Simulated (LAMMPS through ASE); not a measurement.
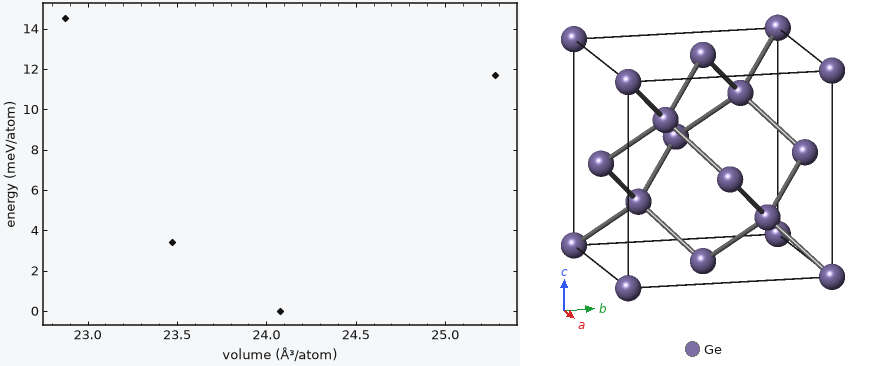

The plot gives the computed energy against volume for Ge, space group Fd-3m (No. 227). The conventional cell is drawn beside the plot.

Cell as given: a = 4.001 Å, b = 4.001 Å, c = 4.001 Å, α = 60.00°, β = 60.00°, γ = 60.00°; 2 atoms.

Computed with LAMMPS through ASE ASE 3.29.0, LAMMPS 22 Jul 2025 update 4: interatomic potential or force field; energies at scaled volumes of the given cell, shape and fractions fixed unless a setting frees them, counted from the fit's minimum, third-order Birch-Murnaghan fit.

method quadratic SNAP; potentials Ge_Zuo_JPCA2020.quadratic.snap.

The point at volume 24.68 Å³/atom is left out of the plot. What does the calculation give there?

| volume (Å³/atom) | energy (meV/atom) |
| --- | --- |
| 24.68 | 3.08 |

The LAMMPS through ASE run behind this took 0.85 s of wall time on one thread of Intel Xeon Platinum 8488C (Sapphire Rapids). The host was shared with other jobs.
